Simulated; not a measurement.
# Si: energies, forces and stress near the listed structure, part 2 of 2

A set of self-consistent runs on Si under moves of single atoms, further strains and shifts, distortions that keep the symmetry, other functionals, to map its energy surface near the listed cell.

DFT PBEsol, scalar-relativistic, plane waves, PAW. The steps go on from the part before.

## (9) A change within a subgroup

What differs from the listed cell: strain xx, yy, zz, yz, xz, xy = +4.6, +4.6, -4.4, +0.0, +0.0, +0.0 %; atoms moved by 0.06 Å root mean square, at most 0.10 Å.

Input file input.yaml:

```yaml
crystal:
  lattice:
    - [4.0091289038, 0.0, 0.0]
    - [-2.004564452, 3.4720074778, 0.0]
    - [0.0, 0.0, 6.0565830072]
  atoms:
    - { symbol: Si, position: [0.33333333, 0.66666667, 0.056569285] }
    - { symbol: Si, position: [0.66666667, 0.33333333, 0.5622896928] }
    - { symbol: Si, position: [0.33333333, 0.66666667, 0.4526422959] }
    - { symbol: Si, position: [0.66666667, 0.33333333, 0.9284987263] }
basis:
  ecutwfc: 420
kpoints:
  mp_grid: { grid: [12, 12, 6] }
hamiltonian:
  xc: pbesol
scf:
  occupations: { method: gaussian, width: 0.05 }
output:
  forces: true
  stress: true
  eigenvalues: true
  write_density: true
  write_potential: true
  elf: true
  volumetric_format: npy
```

Launch:

```sh
dft run input.yaml --threads 1 --pin off --max-ram 1331MiB --backend cpu --events-out ev --progress --plain --runs-dir out
```

Output, cut to the lines that bear on the results:

```text
Warning: RAYON_NUM_THREADS=1 ignored (pool sized by the plan → 1); use --threads N
[...]
Pseudopotentials: kind: paw
Pseudopotential: Si, paw, valence charge 4, recommended cutoff 420 eV (normal), Si.paw
Functional definition: PBEsol
[...]
Crystal: 4 atoms, lattice volume = 84.306 Å³
Basis set: ecut = 420 eV, 1665 PW (Γ), exchange–correlation on 54×54×90 points (8 copies of the dense FFT grid, shifted against one another)
Bands: 12, of which v1, the nominal top of the filled ones, is band 8 counted from 1 (7 counted from 0)
Symmetry: 6 space group operations
Space group: P3m1 (ITA 156), of the structure as read, at distance tolerance 4.4e-5 Å
k-points: 100 of 864 (time reversal used)
[...]
SCF iter   1: F=—  HF=-2485.530454 eV  |F-HF|=—  |Δ(HF+E_count)|=         —  Δρ=2.19e-3  dr2=6.24e-3  ethr=1.77e-3  ⟨swp⟩=6.4  Hψ=8698  notcnv=0
[...]
SCF iter   7: F=-2485.529557 eV  HF=-2485.529557 eV  |F-HF|=2.63e-9  |Δ(HF+E_count)|=   2.20e-8  Δρ=3.04e-6  dr2=1.05e-8  ethr=6.25e-10  ⟨swp⟩=9.8  Hψ=8934  notcnv=0
[...]
SCF converged after 7 iterations
Free energy (F): -2485.529557 eV
[...]
E sigma→0 (E₀):  -2485.529455 eV
Entropy (-TS):   -0.000204 eV (-0.051 meV/atom)
Fermi energy:    5.834753 eV
[...]
--- Forces (eV/Å), atoms counted from 1 ---
  atom   1  Si    -0.00000000    -0.00000000     0.08884473
  atom   2  Si     0.00000000     0.00000000    -1.28258065
  atom   3  Si    -0.00000000    -0.00000000    -0.74281215
  atom   4  Si     0.00000000     0.00000000     1.93655293
[...]
--- Stress (GPa, compression-positive) ---
       -9.039920       0.000000      -0.000000
        0.000000      -9.039920       0.000000
       -0.000000       0.000000       8.289888
  P = ⅓ Tr σ = -3.2633 GPa (-32.633 kbar)
--- Band table (eV; the first three rows and the last of 100) ---
  k-point 0: bands = ["-6.0520", "-3.2571", "-1.1279", "3.9213", "3.9213", "5.5213", "5.8830", "5.8830", "5.9773", "7.4175", "7.4175", "8.4386"]
[...]
```

Wall time 30 s (1 thread of an x86-64 CPU, shared host); peak memory 0.42 GiB.

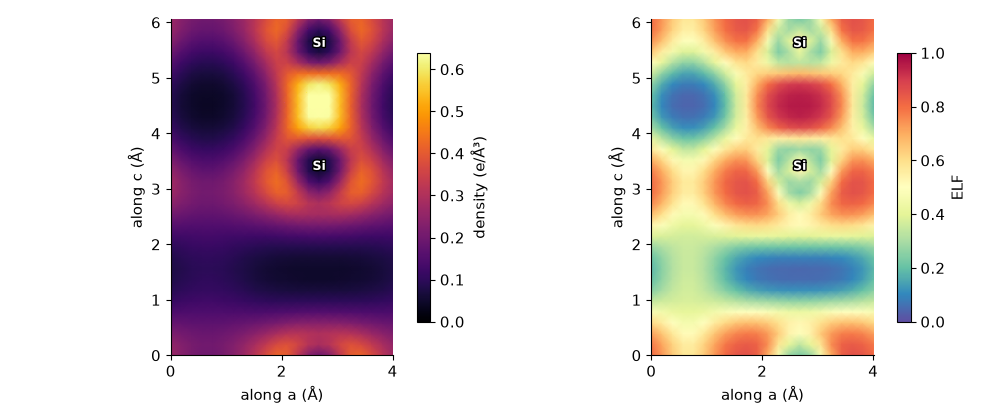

Density (left) and ELF (right) in a lattice plane of the grid's cell (edges 4.01 and 6.06 Å, at 0.333 of the third edge), which holds Si. Only atoms in the plane are labelled. Both are smooth fields of the valence electrons: close to the nuclei they are not physical.

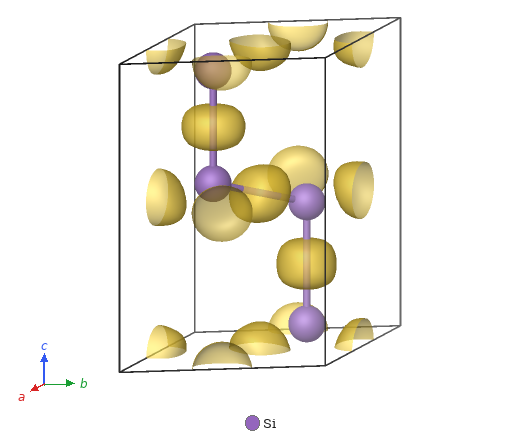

Surface of ELF = 0.85, drawn in one cell.

The highest ELF values outside the cores: 0.96 on the Si–Si line, 1.1 Å from Si.

## (10) A change within the space group

Against the listed cell: strain xx, yy, zz, yz, xz, xy = +0.1, +0.1, -5.9, +0.0, +0.0, +0.0 %; atoms moved by 0.15 Å root mean square, at most 0.15 Å.

Input file input.yaml:

```yaml
crystal:
  lattice:
    - [3.8367196181, 0.0, 0.0]
    - [-1.9183598091, 3.3226966565, 0.0]
    - [0.0, 0.0, 5.9615936772]
  atoms:
    - { symbol: Si, position: [0.33333333, 0.66666667, 0.0866963709] }
    - { symbol: Si, position: [0.66666667, 0.33333333, 0.5866963709] }
    - { symbol: Si, position: [0.33333333, 0.66666667, 0.4133036291] }
    - { symbol: Si, position: [0.66666667, 0.33333333, 0.9133036291] }
basis:
  ecutwfc: 420
kpoints:
  mp_grid: { grid: [12, 12, 6] }
hamiltonian:
  xc: pbesol
scf:
  occupations: { method: gaussian, width: 0.05 }
output:
  forces: true
  stress: true
  eigenvalues: true
```

Launch:

```sh
dft run input.yaml --threads 1 --pin off --max-ram 1331MiB --backend cpu --events-out ev --progress --plain --runs-dir out
```

Output, cut to the lines that bear on the results:

```text
Warning: RAYON_NUM_THREADS=1 ignored (pool sized by the plan → 1); use --threads N
[...]
[... 3 set-up lines as earlier in the session ...]
[...]
Crystal: 4 atoms, lattice volume = 76.000 Å³
Basis set: ecut = 420 eV, 1483 PW (Γ), exchange–correlation on 54×54×80 points (8 copies of the dense FFT grid, shifted against one another)
Bands: 12, of which v1, the nominal top of the filled ones, is band 8 counted from 1 (7 counted from 0)
[... 1 set-up line as earlier in the session ...]
Space group: P63/mmc (ITA 194), of the structure as read, at distance tolerance 4.2e-5 Å
k-points: 76 of 864
[...]
SCF iter   1: F=—  HF=-2483.243574 eV  |F-HF|=—  |Δ(HF+E_count)|=         —  Δρ=2.26e-3  dr2=5.12e-3  ethr=1.77e-3  ⟨swp⟩=6.4  Hψ=6791  notcnv=0
[...]
SCF iter   6: F=-2483.243744 eV  HF=-2483.243744 eV  |F-HF|=1.46e-8  |Δ(HF+E_count)|=   1.10e-7  Δρ=4.50e-6  dr2=2.25e-8  ethr=6.25e-10  ⟨swp⟩=5.4  Hψ=4434  notcnv=0
[...]
SCF converged after 6 iterations
Free energy (F): -2483.243744 eV
[...]
E sigma→0 (E₀):  -2483.243388 eV
Entropy (-TS):   -0.000713 eV (-0.178 meV/atom)
Fermi energy:    7.147886 eV
[...]
--- Forces (eV/Å), atoms counted from 1 ---
  atom   1  Si    -0.00000000    -0.00000000    -8.60505149
  atom   2  Si    -0.00000000     0.00000000    -8.60505149
  atom   3  Si    -0.00000000    -0.00000000     8.60505149
  atom   4  Si     0.00000000     0.00000000     8.60505149
[...]
--- Stress (GPa, compression-positive) ---
       -6.226915       0.000000       0.000000
        0.000000      -6.226915       0.000000
        0.000000       0.000000      58.260416
  P = ⅓ Tr σ = 15.2689 GPa (152.689 kbar)
--- Band table (eV; the first three rows and the last of 76) ---
  k-point 0: bands = ["-5.8246", "-2.2264", "-1.9421", "5.1395", "5.1395", "5.3023", "7.8532", "7.8532", "7.8551", "7.9552", "7.9552", "10.6837"]
[...]
```

It took 7.9 s on 1 thread of an x86-64 CPU, shared host; peak memory 0.37 GiB.

## (11) A distortion of lower symmetry

Against the listed cell: strain xx, yy, zz, yz, xz, xy = -0.9, -1.0, -2.6, +0.0, -2.0, +0.0 %; atoms moved by 0.25 Å root mean square, at most 0.25 Å.

Input file input.yaml:

```yaml
crystal:
  lattice:
    - [3.7983681303, 0.0, -0.0766263492]
    - [-1.8991840652, 3.283510861, 0.0383131746]
    - [-0.12665244, 0.0, 6.1663906727]
  atoms:
    - { symbol: Si, position: [0.3274229651, 0.5996975176, 0.0605359273] }
    - { symbol: Si, position: [0.6809597332, 0.4003024824, 0.5783499139] }
    - { symbol: Si, position: [0.2722745425, 0.5996975176, 0.4394640727] }
    - { symbol: Si, position: [0.7193427592, 0.4003024824, 0.9216500861] }
basis:
  ecutwfc: 420
kpoints:
  mp_grid: { grid: [12, 12, 6] }
hamiltonian:
  xc: pbesol
scf:
  occupations: { method: gaussian, width: 0.05 }
output:
  forces: true
  stress: true
  eigenvalues: true
```

Launch:

```sh
dft run input.yaml --threads 1 --pin off --max-ram 1331MiB --backend cpu --events-out ev --progress --plain --runs-dir out
```

Output, cut to the lines that bear on the results:

```text
Warning: RAYON_NUM_THREADS=1 ignored (pool sized by the plan → 1); use --threads N
[...]
[... 3 set-up lines as earlier in the session ...]
[...]
Crystal: 4 atoms, lattice volume = 76.875 Å³
Basis set: ecut = 420 eV, 1505 PW (Γ), exchange–correlation on 54×54×90 points (8 copies of the dense FFT grid, shifted against one another)
Bands: 12, of which v1, the nominal top of the filled ones, is band 8 counted from 1 (7 counted from 0)
Symmetry: 2 space group operations
Space group: C2 (ITA 5), of the structure as read, at distance tolerance 4.3e-5 Å
k-points: 242 of 864 (time reversal used)
[...]
SCF iter   1: F=—  HF=-2484.104781 eV  |F-HF|=—  |Δ(HF+E_count)|=         —  Δρ=2.94e-3  dr2=7.54e-3  ethr=1.77e-3  ⟨swp⟩=6.4  Hψ=21911  notcnv=0
[...]
SCF iter   6: F=-2484.103620 eV  HF=-2484.103620 eV  |F-HF|=7.21e-9  |Δ(HF+E_count)|=   1.04e-7  Δρ=3.48e-6  dr2=1.30e-8  ethr=6.25e-10  ⟨swp⟩=5.2  Hψ=14412  notcnv=0
[...]
SCF converged after 6 iterations
Free energy (F): -2484.103620 eV
[...]
E sigma→0 (E₀):  -2484.102903 eV
Entropy (-TS):   -0.001434 eV (-0.359 meV/atom)
Fermi energy:    7.076759 eV
[...]
--- Forces (eV/Å), atoms counted from 1 ---
  atom   1  Si    -0.21994258     2.41996559     1.24869909
  atom   2  Si    -0.13811777    -2.41996473    -1.97962108
  atom   3  Si     0.21994258     2.41996559    -1.24869909
  atom   4  Si     0.13811777    -2.41996473     1.97962108
[...]
--- Stress (GPa, compression-positive) ---
       20.370325       0.000000       2.747179
        0.000000      -5.536483       0.000000
        2.747179       0.000000      16.619890
  P = ⅓ Tr σ = 10.4846 GPa (104.846 kbar)
--- Band table (eV; the first three rows and the last of 242) ---
  k-point 0: bands = ["-5.8855", "-3.2121", "-1.0063", "4.0099", "5.5179", "5.9701", "6.9051", "7.3078", "7.8874", "8.9506", "9.5043", "9.6223"]
[...]
```

Wall time 43 s (1 thread of an x86-64 CPU, shared host); peak memory 0.55 GiB.

## (12) All points side by side

This closing draws on all 2 parts.

| step | case | energy (meV/atom) | pressure (GPa) | largest force (eV/Å) | gap on the mesh (eV) |
| --- | --- | --- | --- | --- | --- |
| 2 | functional and cell changed: LDA | n/a | -3.2 | 1.67 | 0.00 |
| 3 | a change within the space group | +0.0 | 0.7 | 2.82 | 0.00 |
| 4 | a single atom displaced | +45.2 | 1.4 | 2.85 | 0.00 |
| 5 | one atom moved | +225.0 | 3.5 | 8.68 | 0.00 |
| 9 | a change within a subgroup | -24.9 | -3.3 | 1.94 | 0.00 |
| 10 | a change within the space group | +546.6 | 15.3 | 8.61 | 0.00 |
| 11 | a distortion of lower symmetry | +331.7 | 10.5 | 3.13 | 0.00 |

Energies are counted from step 3, with the smearing taken to zero. Other atoms or functionals have another zero of energy (n/a). A gap of 0.00 means none on the mesh at this level.

What this shows: Among the distorted cells of the listed formula and level the largest force, 8.68 eV/Å, acts on Si1 in step 5. The pressure is 15.3 GPa in the smallest cell and -3.3 GPa in the largest; between them shape and moved atoms count too. The distorted cells of the listed formula and level show no gap on the mesh.
